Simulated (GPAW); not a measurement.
# The Zn K absorption edge of ZnAg beside the emission into the same level

ZnAg (space group Cmmm, No. 65), a = 3.102 Å, b = 4.599 Å and c = 4.429 Å. Nearest to the absorbing atom are eight Ag at 2.70 to 3.19 Å and six Zn at 2.77 to 3.10 Å. GPAW gave the spectrum, with LDA and dipole transitions into the empty bands. The core level stays filled, so the final states are those of the ground state. The lines are broadened by a Gaussian of 1.67 eV full width that widens to 3.5 eV at 25 eV.

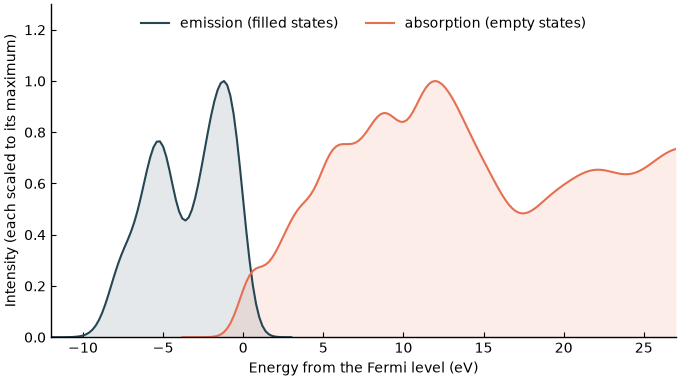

The emission is strongest 1.2 eV below the Fermi level, the absorption 12.0 eV above it. There is no gap on the mesh used, so the filled and empty parts meet. Both parts show the p character at the Zn atom: emission that of the filled bands, absorption that of the empty ones. Such bands belong to the neighbours as well. The missing core hole would change the absorption, in the first few eV most of all. The structure is taken as given: this run doesn't tell whether it is the form that the compound takes at room conditions.

Unless a measurement is named, the values are calculated.

What the underlying runs cost (GPAW, LDA, ZnAg, 2 atoms, cutoff 430 eV), all on 2 MPI ranks of Arm Neoverse N1, shared host:

| run | k-mesh | spectrum's k-mesh | empty bands | wall time |
| --- | --- | --- | --- | --- |
| SCF | 10×10×6 | – | – | 35 s |
| core-level spectrum | 13×13×8 | 10×10×6 | 22 | 2.3 min |
